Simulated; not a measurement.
# Which axis? Three views of Pd₃P

Pd₃P (space group Pnma, No. 62); a = 6.038 Å, b = 7.542 Å and c = 5.253 Å. The picture shows the structure after relaxing cell and atoms with PBE.

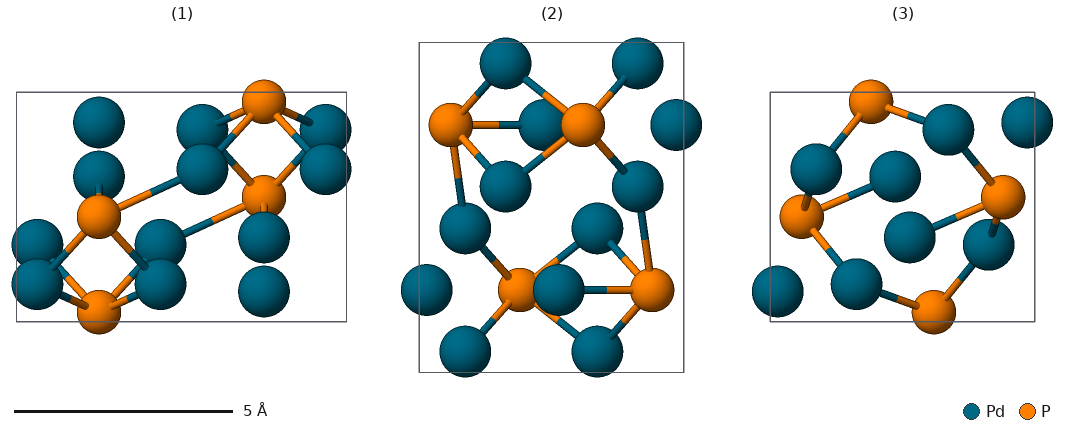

**Panel (1) looks down which axis?** Down a: its outline is spanned by b and c (7.54 by 5.25 Å), which the scale bar confirms.

**Panel (2) looks down which axis?** Down c: its outline is spanned by a and b (6.04 by 7.54 Å), which the scale bar confirms.

**Panel (3) looks down which axis?** Down b: its outline is spanned by a and c (6.04 by 5.25 Å), which the scale bar confirms.

The structure is taken as given: this run doesn't tell whether it is the form that the compound takes at room conditions.

Run time: 47 s on 4 threads of AMD EPYC 9R45 (Zen 5), shared host (cell relaxation, PBE, PPd3, 16 atoms, k-mesh 7×5×8, cutoff 420 eV).
